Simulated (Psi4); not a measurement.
# HSE06/6-311+G(d,p) run of SO2F2 (SMILES O=S(=O)(F)F)

Aim: the vertical electron affinity of SO2F2 at HSE06/6-311+G**, from 2 runs. 

Program for the calculation: Psi4 1.11.

1 further run of the same task is left out (set aside as unsound or not needed). Runs told in other sessions of the task aren't counted.

**What was measured.**

From NIST CCCBDB, for the gas: dipole moment 1.12 D.

How close the calculation comes is told below.

### Step 1. Starting point

SO2F2 has 5 atoms, charge 0, and is taken as a singlet. SMILES: `O=S(=O)(F)F`. The coordinates come from a PBE0-D4/def2-TZVP relaxation.

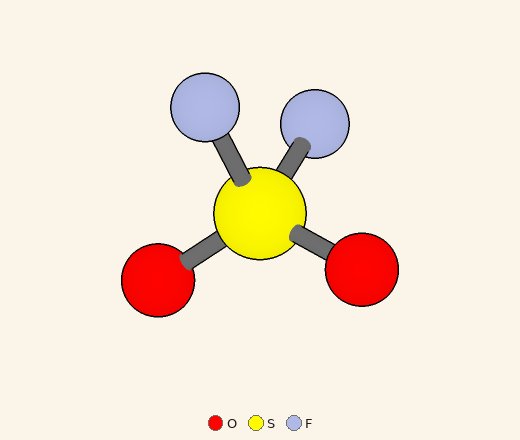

Viewed from a chosen angle; oxygen red, sulfur yellow, fluorine light blue.

### Step 2. Energy and gradient at HSE06/6-311+G(d,p)

File input.json:

```json
{
  "schema_name": "qcschema_input",
  "schema_version": 1,
  "molecule": {
    "schema_name": "qcschema_molecule",
    "schema_version": 2,
    "symbols": ["O", "S", "O", "F", "F"],
    "geometry": [-0.73359168, -0.28553762, 2.68662363, 0.13398158, -0.18311446, 0.18122474, 2.13463463, -1.62932186, -0.79122833, -2.15598854, -0.50569071, -1.58245666, 0.620964, 2.60366465, -0.49397441],
    "molecular_charge": 0,
    "molecular_multiplicity": 1,
    "fix_symmetry": "c1",
    "fix_com": true,
    "fix_orientation": true
  },
  "driver": "gradient",
  "model": {
    "method": "hse06",
    "basis": "6-311+G**"
  },
  "keywords": {
    "reference": "rks",
    "puream": true,
    "e_convergence": 1e-09,
    "d_convergence": 1e-08,
    "scf_type": "pk",
    "dft_radial_points": 99,
    "dft_spherical_points": 590,
    "scf_properties": ["MAYER_INDICES", "MULLIKEN_CHARGES", "WIBERG_LOWDIN_INDICES"]
  }
}
```

Launch:

```console
psi4 --qcschema input.json -n 1 --memory 1600MB
```

stdout:

```text
[...]
  Running in c1 symmetry.
[...]
  Nuclear repulsion =  291.836081374620903
[...]
  Multiplicity = 1
[...]
  Nalpha       = 25
  Nbeta        = 25
[...]
    Number of basis functions: 118
[...]
   @RKS iter   1:  -747.61142873725225    8.41205e-01   8.37661e-03 ADIIS/DIIS
[...]
   @RKS iter  12:  -747.92770440741106   -5.68434e-13   9.63887e-09 DIIS
[...]
    Orbital Energies [Eh]
    ---------------------
    Doubly Occupied:
       1A    -89.347063     2A    -24.859148     3A    -24.859131
       4A    -19.264932     5A    -19.264917     6A     -8.296863
       7A     -6.233586     8A     -6.232593     9A     -6.229351
      10A     -1.403314    11A     -1.326967    12A     -1.197010
      13A     -1.129698    14A     -0.757156    15A     -0.673666
      16A     -0.605057    17A     -0.594367    18A     -0.545064
      19A     -0.539273    20A     -0.513690    21A     -0.494601
      22A     -0.451165    23A     -0.438908    24A     -0.397178
      25A     -0.381412
[...]
  @RKS Final Energy:  -747.92770440741106
   => Energetics <=
    Nuclear Repulsion Energy =            291.8360813746209033
    One-Electron Energy =               -1612.4466413081586325
    Two-Electron Energy =                 621.5838659090761666
    DFT Exchange-Correlation Energy =     -48.9010103829494085
    Empirical Dispersion Energy =           0.0000000000000000
    VV10 Nonlocal Energy =                  0.0000000000000000
    Total Energy =                       -747.9277044074110563
[...]
 Multipole Moments:
 ------------------------------------------------------------------------------------
     Multipole            Electronic (a.u.)      Nuclear  (a.u.)        Total (a.u.)
 ------------------------------------------------------------------------------------
 L = 1.  Multiply by 2.5417464519 to convert [e a0] to [Debye]
 Dipole X            :          0.2929360           -0.4631720           -0.1702360
 Dipole Y            :         -0.4004637            0.6330583            0.2325946
 Dipole Z            :          0.3946644           -0.6251214           -0.2304570
 Magnitude           :                                                    0.3690406
[...]
  Mulliken Charges: (a.u.)
   Center  Symbol    Alpha    Beta     Spin     Total
       1     O     4.09094  4.09094  0.00000 -0.18188
       2     S     7.73396  7.73396  0.00000  0.53207
       3     O     4.09090  4.09090  0.00000 -0.18180
       4     F     4.54209  4.54209  0.00000 -0.08418
       5     F     4.54211  4.54211  0.00000 -0.08422
   Total alpha = 25.00000, Total beta = 25.00000, Total charge =  0.00000
  Mayer Bond Indices:
[...]
  -Total Gradient:
     Atom            X                  Y                   Z
    ------   -----------------  -----------------  -----------------
       1        0.008345129391     0.000113138706    -0.021635808929
       2       -0.007932189544     0.010837683467    -0.010818915916
       3       -0.017362684481     0.012176613871     0.009524925253
       4        0.021374668103     0.002877875968     0.016528283814
       5       -0.004430482315    -0.025997485513     0.006391508410
[...]
```

The result, in JSON:

```text
{
 "driver": "gradient",
 "model": {
  "method": "hse06",
  "basis": "6-311+G**"
 },
 "success": true,
 "return_result": [0.008345129390965683, 0.00011313870580925787, -0.021635808928679168, -0.007932189544342636, 0.010837683466861444, -0.0108189159163084, -0.01736268448145134, 0.012176613870794578, 0.009524925252859251, 0.021374668102592975, 0.0028778759682081267, 0.016528283814002093, -0.004430482314949066, -0.025997485512641916, 0.006391508409512664],
 "properties": {
  "calcinfo_nbasis": 118,
  "calcinfo_nmo": 118,
  "calcinfo_nalpha": 25,
  "calcinfo_nbeta": 25,
  "calcinfo_natom": 5,
  "nuclear_repulsion_energy": 291.8360813746209,
  "return_energy": -747.927704407411,
  "return_gradient": [0.008345129390965683, 0.00011313870580925787, -0.021635808928679168, -0.007932189544342636, 0.010837683466861444, -0.0108189159163084, -0.01736268448145134, 0.012176613870794578, 0.009524925252859251, 0.021374668102592975, 0.0028778759682081267, 0.016528283814002093, -0.004430482314949066, -0.025997485512641916, 0.006391508409512664],
  "scf_one_electron_energy": -1612.4466413081586,
  "scf_two_electron_energy": 621.5838659090762,
  "scf_xc_energy": -48.90101038294941,
  "scf_dipole_moment": [-0.1702359505321308, 0.2325946084853382, -0.2304569556227497],
  "scf_total_energy": -747.927704407411,
  "scf_total_gradient": [0.008345129390965683, 0.00011313870580925787, -0.021635808928679168, -0.007932189544342636, 0.010837683466861444, -0.0108189159163084, -0.01736268448145134, 0.012176613870794578, 0.009524925252859251, 0.021374668102592975, 0.0028778759682081267, 0.016528283814002093, -0.004430482314949066, -0.025997485512641916, 0.006391508409512664],
  "scf_iterations": 12
 }
}
```

Run time: 1.9 min. Hardware: 1 thread of Intel Xeon Platinum 8259CL at 2.50GHz (Skylake/Cascade Lake), shared host; peak memory 0.88 GiB.

### Step 3. The doublet anion: the energy at UHSE06/6-311+G(d,p)

File input.in:

```
memory 1600 MB

molecule {
  -1 2
  O     -0.388200    -0.151100     1.421700
  S      0.070900    -0.096900     0.095900
  O      1.129600    -0.862200    -0.418700
  F     -1.140900    -0.267600    -0.837400
  F      0.328600     1.377800    -0.261400
  symmetry c1
  no_reorient
  no_com
}

set {
  basis                6-311+G**
  reference            uks
  puream               true
  e_convergence        1e-09
  d_convergence        1e-08
  scf_type             pk
  dft_radial_points    99
  dft_spherical_points 590
  maxiter              100
}

e_tot, wfn = energy("hse06", return_wfn=True)
oeprop(wfn, "WIBERG_LOWDIN_INDICES", "QUADRUPOLE", "DIPOLE", title="HSE06")
```

Launch:

```console
psi4 input.in input.out -n 1
```

input.out:

```text
[...]
  Running in c1 symmetry.
[...]
  Nuclear repulsion =  291.836081150759412
[...]
  Multiplicity = 2
[...]
  Nalpha       = 26
  Nbeta        = 25
[...]
    Number of basis functions: 118
[...]
   @UKS iter   1:  -747.48141840395897    9.71215e-01   9.12146e-03 DIIS/ADIIS
[...]
   @UKS iter  15:  -747.89764659686978   -2.50111e-12   5.77165e-09 DIIS
[...]
   @S^2 Observed:                7.506059690E-01
[...]
    Orbital Energies [Eh]
    ---------------------
    Alpha Occupied:
       1A    -89.137141     2A    -24.655905     3A    -24.655884
       4A    -19.064471     5A    -19.064459     6A     -8.088350
       7A     -6.024221     8A     -6.023628     9A     -6.020707
      10A     -1.203405    11A     -1.128429    12A     -0.999984
      13A     -0.933440    14A     -0.562285    15A     -0.477333
      16A     -0.411021    17A     -0.398906    18A     -0.350206
      19A     -0.342293    20A     -0.317579    21A     -0.303592
      22A     -0.259067    23A     -0.244680    24A     -0.202996
      25A     -0.188291    26A      0.094340
    Alpha Virtual:
[...]
  @UKS Final Energy:  -747.89764659686978
   => Energetics <=
    Nuclear Repulsion Energy =            291.8360811507594121
    One-Electron Energy =               -1622.4029655960916898
    Two-Electron Energy =                 631.7192433903971960
    DFT Exchange-Correlation Energy =     -49.0500055419346594
    Empirical Dispersion Energy =           0.0000000000000000
    VV10 Nonlocal Energy =                  0.0000000000000000
    Total Energy =                       -747.8976465968697767
  UHF NO Occupations:
  HONO-2 :   24  A 1.9999392
  HONO-1 :   25  A 1.9998734
[...]
 Multipole Moments:
 ------------------------------------------------------------------------------------
     Multipole            Electronic (a.u.)      Nuclear  (a.u.)        Total (a.u.)
 ------------------------------------------------------------------------------------
 L = 1.  Multiply by 2.5417464519 to convert [e a0] to [Debye]
 Dipole X            :          0.3633809           -0.4631719           -0.0997910
 Dipole Y            :         -0.4964992            0.6330583            0.1365590
 Dipole Z            :          0.4901360           -0.6251214           -0.1349854
 Magnitude           :                                                    0.2163970
 L = 2.  Multiply by 1.3450342976 to convert [e a0^2] to [Debye ang]
 Quadrupole XX       :       -123.0412406           86.3507369          -36.6905037
 Quadrupole XY       :          2.7543444           -2.1774456            0.5768988
[...]
```

Wall time 1.9 min (1 thread of Intel Xeon Platinum 8259CL at 2.50GHz (Skylake/Cascade Lake), shared host); peak memory 0.89 GiB.

### Step 4. Summary of results

Level: HSE06/6-311+G**.

| quantity | value |
| --- | --- |
| singlet SO2F2: total energy | -747.92770 Eh |
| singlet SO2F2: dipole moment | 0.94 D |
| singlet SO2F2: HOMO energy | -10.38 eV |
| singlet SO2F2: LUMO energy | -1.07 eV |
| singlet SO2F2: HOMO–LUMO gap | 9.31 eV |
| singlet SO2F2: largest force on an atom | 1.397 eV/Å |
| doublet anion: total energy | -747.89765 Eh |
| doublet anion: HOMO energy (highest over α and β) | 2.57 eV |
| doublet anion: LUMO energy (lowest over α and β) | 3.45 eV |
| doublet anion: ⟨S²⟩ | 0.751 |
| vertical electron affinity (to the doublet anion) | -0.818 eV |

The anion lies 0.82 eV (18.9 kcal/mol) above the neutral: the electron isn't bound at this level, and such a value depends on the basis. The largest force (singlet SO2F2) is 1.40 eV/Å: the shape isn't a stationary point for this species at this level. At HSE06/6-311+G**: The measured dipole moment is 1.12 D (NIST CCCBDB); the computed value is 0.18 D (16 %) too low. The HOMO (doublet anion) lies at positive energy, 2.57 eV, from the functional's self-interaction, a short basis or an electron that isn't bound; only total energies against the neutral tell.
